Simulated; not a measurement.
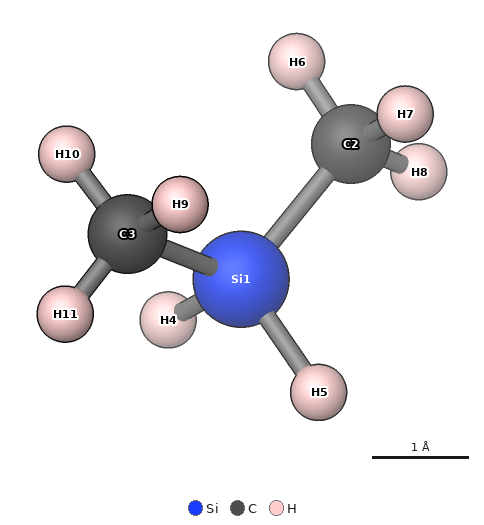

**Figure 1.** The structure as given in the input (ball-and-stick view, seen at a tilt; atoms are numbered from 1 in the order of the input).

**Run report: C2H8Si, geometry relaxation**

The run: geometry relaxation of C2H8Si. Method and program: RKS PBE0-D4/def2-TZVP.

Figures and captions count atoms from 1; the log counts them from 0 in places.

### Input file
```yaml
crystal:
  periodic: [false, false, false]
  atoms:
    - {symbol: Si, position_ang: [-0.802010, -0.603956, 0.501486]}
    - {symbol: C, position_ang: [-0.513378, -0.883934, -1.324902]}
    - {symbol: C, position_ang: [-1.043100, 1.208840, 0.890259]}
    - {symbol: H, position_ang: [-1.991836, -1.382233, 0.951449]}
    - {symbol: H, position_ang: [0.366553, -1.127192, 1.273725]}
    - {symbol: H, position_ang: [-1.375536, -0.550559, -1.908065]}
    - {symbol: H, position_ang: [0.360650, -0.320429, -1.660793]}
    - {symbol: H, position_ang: [-0.347205, -1.941183, -1.543509]}
    - {symbol: H, position_ang: [-0.173744, 1.787665, 0.568561]}
    - {symbol: H, position_ang: [-1.921153, 1.601299, 0.371018]}
    - {symbol: H, position_ang: [-1.185649, 1.369409, 1.961245]}
basis:
  gaussian: {orbitals: def2-TZVP}
hamiltonian: {xc: pbe0, dispersion: d4}
relax: {f_tol: 0.005, max_steps: 200}
```

Machine: 8 threads of Intel Xeon, 54 GiB of memory available, shared host.

Command:
```bash
dft run in.yaml --threads 8 --pin off --events-out ev --progress --plain --max-ram 19148MiB
```

### Output
```
Functional definition: PBE0
  name "PBE0"
  cite "Adamo & Barone, J. Chem. Phys. 110, 6158 (1999) doi:10.1063/1.478522"
  cite "Perdew, Burke & Ernzerhof, Phys. Rev. Lett. 77, 3865 (1996) doi:10.1103/PhysRevLett.77.3865"
  parent pbe
  parameter a = 0.25
  parameter kappa = 0.804
  parameter beta = 0.06672455060314922
  exchange = (1 - a)*pbe_x(kappa = kappa, mu = beta*pi^2/3) + a*exact_x
  correlation = pbe_c(beta = beta)
980 factors; their error is unknown
mean field evaluation 1: about -10068.4747 eV, gradient 6.4e1 eV
mean field evaluation 2: about -10065.5937 eV, gradient 6.7e1 eV
mean field evaluation 4: about -10077.5517 eV, gradient 1.3e0 eV
mean field evaluation 8: about -10077.5790 eV, gradient 2.9e-1 eV
mean field evaluation 16: about -10077.5791 eV, gradient 6.8e-6 eV
mean field -10077.57914075 eV, -370.3442025942 hartree, gradient 6.8e-6 eV, S^2 0.000000; 0 other end points of the search recorded, 0 dependent functions left out
the calculation of the forces begins
reference -10077.57917217 eV, -370.3442037486 hartree; 17, 17 occupied and 130, 130 virtual orbitals, 980 factors
relax step   1: F+E_penalty+E_count = -10077.72461252 eV  Δ(F+E_penalty+E_count) = +0.000e0 eV  max|allowed force component| = 1.240e-1 eV/Å  Δτ_max = 0.0000 Å  (25 SCF iters, accepted)
these checks for a lower state are left out or cut short: starts, cluster_reference, orbital_swaps, neighbouring_geometries, increment
980 factors; their error is unknown
mean field -10077.58014763 eV, -370.3442395961 hartree, gradient 5.1e-6 eV, S^2 0.000000; 0 other end points of the search recorded, 0 dependent functions left out
the calculation of the forces begins
reference -10077.58017906 eV, -370.3442407511 hartree; 17, 17 occupied and 130, 130 virtual orbitals, 980 factors
relax step   2: F+E_penalty+E_count = -10077.72565966 eV  Δ(F+E_penalty+E_count) = -1.047e-3 eV  max|allowed force component| = 2.220e-2 eV/Å  Δτ_max = 0.0101 Å  (29 SCF iters, accepted)
these checks for a lower state are left out or cut short: starts, cluster_reference, orbital_swaps, neighbouring_geometries, increment
980 factors; their error is unknown
mean field -10077.58038039 eV, -370.3442481500 hartree, gradient 5.1e-6 eV, S^2 0.000000; 0 other end points of the search recorded, 0 dependent functions left out
the calculation of the forces begins
reference -10077.58041182 eV, -370.3442493049 hartree; 17, 17 occupied and 130, 130 virtual orbitals, 980 factors
relax step   3: F+E_penalty+E_count = -10077.72580896 eV  Δ(F+E_penalty+E_count) = -1.493e-4 eV  max|allowed force component| = 5.931e-3 eV/Å  Δτ_max = 0.0080 Å  (29 SCF iters, accepted)
these checks for a lower state are left out or cut short: starts, cluster_reference, orbital_swaps, neighbouring_geometries, increment
980 factors; their error is unknown
mean field evaluation 32: about -10077.5575 eV, gradient 3.9e-4 eV
mean field -10077.58045276 eV, -370.3442508095 hartree, gradient 5.1e-6 eV, S^2 0.000000; 0 other end points of the search recorded, 0 dependent functions left out
the calculation of the forces begins
reference -10077.58048418 eV, -370.3442519644 hartree; 17, 17 occupied and 130, 130 virtual orbitals, 980 factors
relax step   4: F+E_penalty+E_count = -10077.72585279 eV  Δ(F+E_penalty+E_count) = -4.382e-5 eV  max|allowed force component| = 2.403e-3 eV/Å  Δτ_max = 0.0065 Å  (29 SCF iters, accepted)
these checks for a lower state are left out or cut short: starts, cluster_reference, orbital_swaps, neighbouring_geometries, increment
980 factors; their error is unknown
mean field -10077.58047227 eV, -370.3442515264 hartree, gradient 5.1e-6 eV, S^2 0.000000; 0 other end points of the search recorded, 0 dependent functions left out
the calculation of the forces begins
reference -10077.58050369 eV, -370.3442526812 hartree; 17, 17 occupied and 130, 130 virtual orbitals, 980 factors
relax step   5: F+E_penalty+E_count = -10077.72586071 eV  Δ(F+E_penalty+E_count) = -7.921e-6 eV  max|allowed force component| = 1.543e-3 eV/Å  Δτ_max = 0.0043 Å  (29 SCF iters, accepted)
```

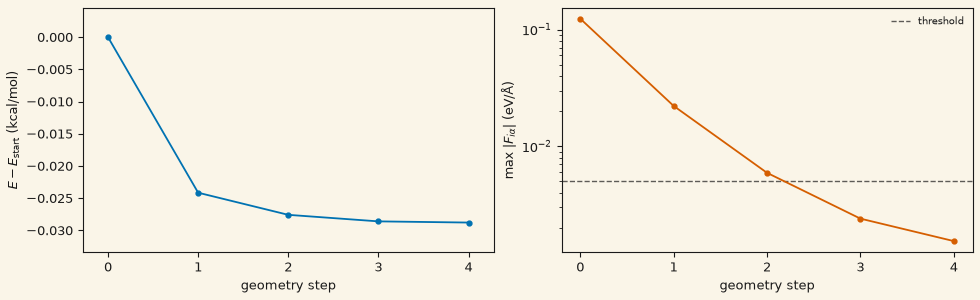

**Figure 2.** Progress of the relaxation, step by step (the first geometry is step 0 here and step 1 in the log).

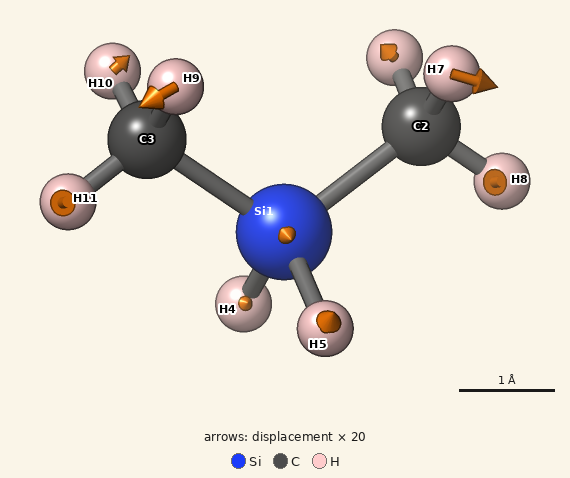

**Figure 3.** The starting structure with the displacements as orange arrows, magnified 20 times (ball-and-stick view, seen at a tilt). The two geometries are laid on each other by the best rigid fit. After 4 geometry steps the energy has fallen by 0.03 kcal/mol. Largest force component: 0.12 eV/Å at the start, 0.0015 eV/Å at the end. H7 moves most after the best rigid fit: 0.027 Å. Largest moves by element: H 0.027 Å, Si 0.011 Å, C 0.003 Å. (Atoms are counted from 1 in the order of the input.)

```
980 factors; their error is unknown
mean field -10077.58047227 eV, -370.3442515264 hartree, gradient 1.7e-5 eV, S^2 0.000000; 1 other end points of the search recorded, 0 dependent functions left out
the calculation of the forces begins
reference -10077.58050369 eV, -370.3442526812 hartree; 17, 17 occupied and 130, 130 virtual orbitals, 980 factors
Total energy: -10077.72589213 eV, -370.3495956079 hartree
Atom 0 at    -0.792087    -0.605295     0.504810 Å, force    -0.000163     0.000201     0.000224 eV/Å
Atom 1 at    -0.515383    -0.884372    -1.325335 Å, force     0.000154    -0.001366     0.000660 eV/Å
Atom 2 at    -1.045913     1.208705     0.890727 Å, force     0.000542    -0.001236     0.000995 eV/Å
Atom 3 at    -1.985281    -1.380471     0.951308 Å, force     0.000092    -0.000389     0.000345 eV/Å
Atom 4 at     0.381773    -1.117002     1.269163 Å, force    -0.000189    -0.000044    -0.000025 eV/Å
Atom 5 at    -1.373777    -0.537886    -1.906347 Å, force    -0.000030     0.000310    -0.000357 eV/Å
Atom 6 at     0.368148    -0.342967    -1.672788 Å, force     0.000073     0.000261    -0.000201 eV/Å
Atom 7 at    -0.367605    -1.944729    -1.542541 Å, force    -0.000283     0.001543     0.000214 eV/Å
Atom 8 at    -0.174060     1.796182     0.592031 Å, force    -0.000072     0.000366    -0.000141 eV/Å
Atom 9 at    -1.916176     1.601962     0.359271 Å, force    -0.000168     0.000423    -0.000316 eV/Å
Atom 10 at    -1.206047     1.363598     1.960176 Å, force     0.000045    -0.000069    -0.001398 eV/Å
Dipole moment:     0.001864     0.123112    -0.115857 e Å
```

### Trajectory as extended XYZ (Å, eV, eV/Å), 5 frames, from step=1 to step=5
```
11
Properties=species:S:1:pos:R:3:forces:R:3 step=1 energy=-10077.72461
Si   -0.8020   -0.6040    0.5015    0.0787  -0.1240   0.1177
C    -0.5134   -0.8839   -1.3249   -0.0391   0.0337  -0.0007
C    -1.0431    1.2088    0.8903   -0.0340   0.0085  -0.0354
H    -1.9918   -1.3822    0.9514   -0.0241   0.0187  -0.0191
H     0.3666   -1.1272    1.2737   -0.0314   0.0369  -0.0395
H    -1.3755   -0.5506   -1.9081    0.0071   0.0030  -0.0141
H     0.3607   -0.3204   -1.6608    0.0089  -0.0260  -0.0310
H    -0.3472   -1.9412   -1.5435    0.0167   0.0143   0.0056
H    -0.1737    1.7877    0.5686   -0.0025   0.0200   0.0231
H    -1.9212    1.6013    0.3710    0.0030   0.0155   0.0003
H    -1.1856    1.3694    1.9612    0.0166  -0.0007  -0.0071
11
Properties=species:S:1:pos:R:3:forces:R:3 step=2 energy=-10077.72566
Si   -0.7963   -0.6081    0.5064    0.0069  -0.0118   0.0083
C    -0.5148   -0.8821   -1.3230   -0.0043   0.0030  -0.0030
C    -1.0441    1.2065    0.8885   -0.0062   0.0103  -0.0014
H    -1.9943   -1.3787    0.9487    0.0076  -0.0034   0.0031
H     0.3760   -1.1236    1.2734   -0.0222   0.0070  -0.0117
H    -1.3758   -0.5444   -1.9056    0.0018   0.0002   0.0046
H     0.3625   -0.3274   -1.6654    0.0038  -0.0100  -0.0080
H    -0.3538   -1.9399   -1.5419    0.0061  -0.0051  -0.0077
H    -0.1745    1.7897    0.5754    0.0008   0.0065   0.0093
H    -1.9196    1.5994    0.3652    0.0035  -0.0041   0.0005
H    -1.1916    1.3664    1.9587    0.0022   0.0074   0.0061
11
Properties=species:S:1:pos:R:3:forces:R:3 step=3 energy=-10077.72581
Si   -0.7949   -0.6069    0.5056   -0.0033   0.0017  -0.0036
C    -0.5146   -0.8837   -1.3243    0.0000   0.0059  -0.0009
C    -1.0447    1.2078    0.8902   -0.0005   0.0040  -0.0045
H    -1.9913   -1.3789    0.9491    0.0024  -0.0021   0.0014
H     0.3764   -1.1214    1.2717    0.0010  -0.0010   0.0014
H    -1.3751   -0.5437   -1.9062    0.0003   0.0002   0.0011
H     0.3645   -0.3338   -1.6698    0.0004  -0.0027  -0.0009
H    -0.3572   -1.9422   -1.5428   -0.0006  -0.0045   0.0002
H    -0.1748    1.7935    0.5821    0.0002   0.0006   0.0024
H    -1.9189    1.6006    0.3647    0.0013  -0.0010   0.0000
H    -1.1957    1.3664    1.9602   -0.0011  -0.0010   0.0035
11
Properties=species:S:1:pos:R:3:forces:R:3 step=4 energy=-10077.72585
Si   -0.7933   -0.6059    0.5051    0.0002   0.0010  -0.0009
C    -0.5151   -0.8840   -1.3250   -0.0001  -0.0024   0.0016
C    -1.0454    1.2085    0.8904   -0.0002  -0.0019   0.0021
H    -1.9875   -1.3802    0.9506    0.0009   0.0005  -0.0003
H     0.3794   -1.1189    1.2703   -0.0002   0.0008  -0.0007
H    -1.3743   -0.5403   -1.9065   -0.0003   0.0004   0.0000
H     0.3667   -0.3393   -1.6718    0.0008  -0.0003  -0.0003
H    -0.3634   -1.9438   -1.5425   -0.0008   0.0016   0.0001
H    -0.1744    1.7953    0.5881    0.0005   0.0002   0.0005
H    -1.9173    1.6016    0.3615   -0.0003   0.0002  -0.0005
H    -1.2019    1.3646    1.9603   -0.0004   0.0000  -0.0015
11
Properties=species:S:1:pos:R:3:forces:R:3 step=5 energy=-10077.72586
Si   -0.7921   -0.6053    0.5048   -0.0002   0.0002   0.0002
C    -0.5154   -0.8844   -1.3253    0.0002  -0.0014   0.0007
C    -1.0459    1.2087    0.8907    0.0005  -0.0012   0.0010
H    -1.9853   -1.3805    0.9513    0.0001  -0.0004   0.0003
H     0.3818   -1.1170    1.2692   -0.0002   0.0000   0.0000
H    -1.3738   -0.5379   -1.9063    0.0000   0.0003  -0.0004
H     0.3681   -0.3430   -1.6728    0.0001   0.0003  -0.0002
H    -0.3676   -1.9447   -1.5425   -0.0003   0.0015   0.0002
H    -0.1741    1.7962    0.5920   -0.0001   0.0004  -0.0001
H    -1.9162    1.6020    0.3593   -0.0002   0.0004  -0.0003
H    -1.2060    1.3636    1.9602    0.0000  -0.0001  -0.0014
```

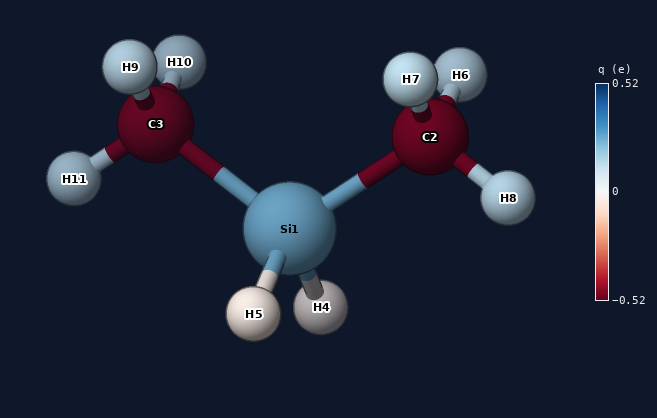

**Figure 4.** Mulliken charges, as the colour of each atom (ball-and-stick view, seen at a tilt; atoms are numbered from 1 in the order of the input; Mulliken charges depend strongly on the basis). By element: Si +0.24, C −0.50 and H −0.04 to +0.14 e.

### Key numbers

- outcome: converged
- total energy: −10077.7259 eV
- mean-field energy: −10077.5805 eV
- dispersion energy: −0.1454 eV
- SCF solution under orbital rotations: stable
- largest force (length of the vector) at the end: 0.002 eV/Å
- dipole moment: 0.81 D
- wall time: 3.6 s (CPU time 22 s)
- peak memory: 0.6 GiB
